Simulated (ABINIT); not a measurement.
# Neighbours in TaC, shell by shell

TaC (space group Fm3̄m, No. 225), with a = 4.476 Å. Cell and atoms were relaxed with PBE in ABINIT.

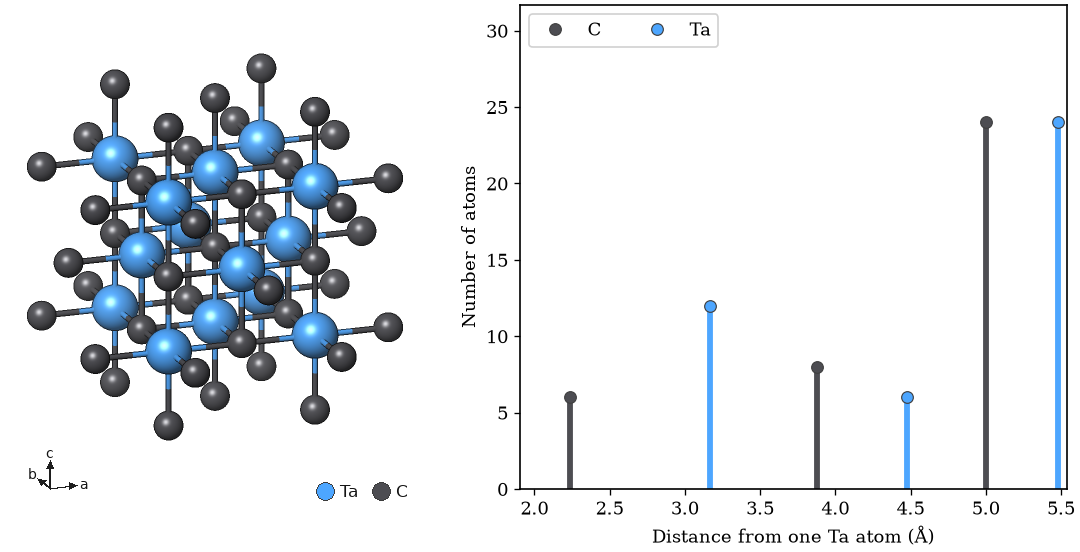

Counting outward from one Ta, the atoms come in shells: 6 C at 2.24 Å, 12 Ta at 3.17 Å, 8 C at 3.88 Å and 6 Ta at 4.48 Å. These are the distances at which a pair distribution function of the crystal peaks. The nearest other Ta atoms lie 3.17 Å away, 1.41 times as far as the first shell.

```
distance (Å)  element  atoms
       2.238        C      6
       3.165       Ta     12
       3.876        C      8
       4.476       Ta      6
       5.004        C     24
       5.482       Ta     24
```

Measured cost: 18 s on 8 MPI ranks of Intel Xeon at 2.70GHz, shared host (ABINIT, relax cell and atoms, PBE, TaC, 2 atoms, k-mesh 10×10×10, cutoff 544.2 eV).
